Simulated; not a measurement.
# CaTi2O4: what the fields show

```yaml
crystal:
  lattice:
    - [3.07087, 0.00000, 0.00000]
    - [0.00000, 9.70380, 0.00000]
    - [0.00000, 0.00000, 10.03417]
  atoms:
    - { symbol: Ca, position: [0.00000, 0.62091, 0.25000] }
    - { symbol: Ca, position: [0.50000, 0.12091, 0.25000] }
    - { symbol: Ca, position: [0.00000, 0.37909, 0.75000] }
    - { symbol: Ca, position: [0.50000, 0.87909, 0.75000] }
    - { symbol: Ti, position: [0.00000, 0.87641, 0.43597] }
    - { symbol: Ti, position: [0.50000, 0.37641, 0.43597] }
    - { symbol: Ti, position: [0.00000, 0.12359, 0.56403] }
    - { symbol: Ti, position: [0.50000, 0.62359, 0.56403] }
    - { symbol: Ti, position: [0.00000, 0.87641, 0.06403] }
    - { symbol: Ti, position: [0.50000, 0.37641, 0.06403] }
    - { symbol: Ti, position: [0.00000, 0.12359, 0.93597] }
    - { symbol: Ti, position: [0.50000, 0.62359, 0.93597] }
    - { symbol: O, position: [0.00000, 0.50000, 0.50000] }
    - { symbol: O, position: [0.50000, 0.00000, 0.50000] }
    - { symbol: O, position: [0.00000, 0.50000, 0.00000] }
    - { symbol: O, position: [0.50000, 0.00000, 0.00000] }
    - { symbol: O, position: [0.00000, 0.93904, 0.25000] }
    - { symbol: O, position: [0.50000, 0.43904, 0.25000] }
    - { symbol: O, position: [0.00000, 0.06096, 0.75000] }
    - { symbol: O, position: [0.50000, 0.56096, 0.75000] }
    - { symbol: O, position: [0.00000, 0.76703, 0.60650] }
    - { symbol: O, position: [0.50000, 0.26703, 0.60650] }
    - { symbol: O, position: [0.00000, 0.23297, 0.39350] }
    - { symbol: O, position: [0.50000, 0.73297, 0.39350] }
    - { symbol: O, position: [0.00000, 0.76703, 0.89350] }
    - { symbol: O, position: [0.50000, 0.26703, 0.89350] }
    - { symbol: O, position: [0.00000, 0.23297, 0.10650] }
    - { symbol: O, position: [0.50000, 0.73297, 0.10650] }
```

Space group Cmcm; computed without spin polarisation.

These are results of DFT r2SCAN, scalar-relativistic, plane waves, PAW, not measurements.

Core electrons are frozen (PAW), and the valence fields are smoothed inside the atomic spheres.

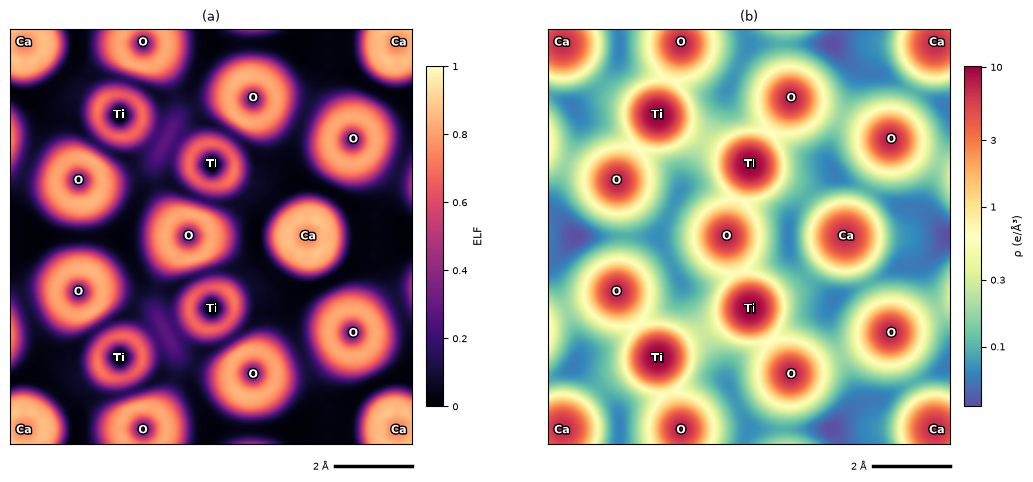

Figure 1. (a) ELF; (b) valence charge density (pseudo) on the (100) plane of the conventional cell.

Q: What does the map show?

A: The section cuts through Ca, Ti and O sites.
Ti–O (1.96 Å): ρ at the midpoint is about 0.68 e/Å³; the ELF peaks at about 0.85 in the valence shell of O, 0.6 Å from its nucleus, and is about 0.20 at the midpoint (no shared electron pair shows on this line).
Ti–Ti (2.72 Å): ρ is about 0.27 e/Å³ halfway; the ELF is about 0.30 at the midpoint: no localised pair shows between them.
Ti–O (2.01 Å): ρ at the midpoint is about 0.61 e/Å³; the ELF peaks at about 0.85 in the valence shell of O, 0.6 Å from its nucleus, and is about 0.20 at the midpoint; no shared electron pair shows on this line.
Between the atoms the lowest density in this plane is 0.04 e/Å³.
The features right at Ca and Ti lie inside the PAW spheres, where the map follows smoothed inner orbitals and isn't to be read closely.

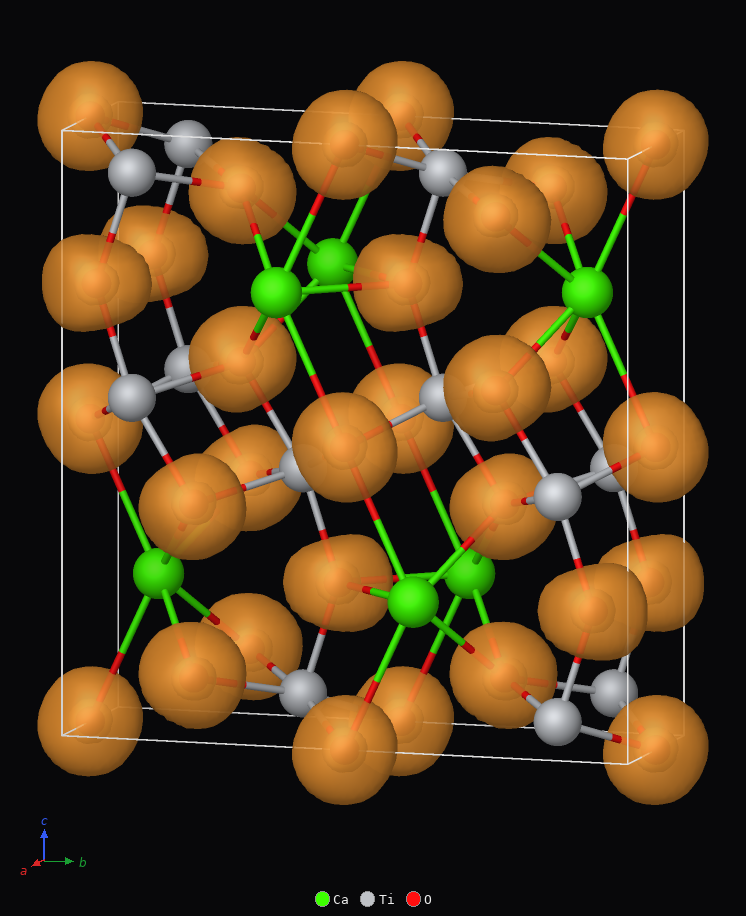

Figure 2. Isosurface of the electron localisation function at 0.7 (orange), seen slightly off an axis. Core shells and regions of very low density are left out. Sticks mark near contacts.

Q: Identify the bonds, lone pairs and shells in this picture.

A: The surface consists of 16 regions wrapped around O (the valence shell of each), counted in one cell of 28 atoms. Regions shared between cells count once.


 Ca–O (2.34 Å): the ELF peaks at about 0.85 in the valence shell of O, 0.7 Å from its nucleus, and drops to about 0.05 between the two atoms (no localised pair shows between them).

Q: Metal or insulator at this level of theory?

A: It is metallic or semimetallic at this level of theory: no gap opens; semilocal functionals without U, or without the true magnetic order, often close the gap of such compounds.

Timing: the r2SCAN single point behind this (14 atoms in its input) took 1.9 min on 8 threads of AMD EPYC 7R43 (Zen 3), with a peak memory of 4.1 GiB. Command: `dft run input.yaml --threads 8 --pin off --max-ram 22528MiB --backend cpu --events-out ev --progress --plain --runs-dir out`. The host was shared, and the program was a development build.
